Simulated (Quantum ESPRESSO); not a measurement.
# How the atoms sit in BP

BP (space group F4̄3m, No. 216), with a = 4.487 Å. This is the relaxed structure, by LDA in Quantum ESPRESSO.

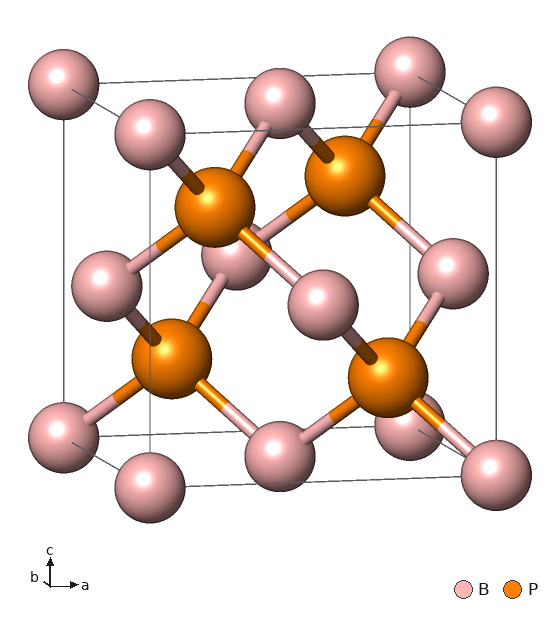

The frame is the conventional cell.

Each B has four P neighbours, 1.94 Å away, at the corners of a regular tetrahedron. Each P has four B neighbours, 1.94 Å away, at the corners of a regular tetrahedron. Taken together, the bonds run through the whole crystal in three dimensions.

The conventional cell holds 4 formula units in 90.3 Å³, which makes a density of 3.07 g/cm³.

The run (Quantum ESPRESSO's pw.x, cell relaxation, LDA, BP, 2 atoms, k-mesh 8×8×8, cutoff 1034 eV) took 5 s on 8 MPI ranks of Arm Neoverse V2, shared host.

[This study's Quantum ESPRESSO runs used version 7.5.]
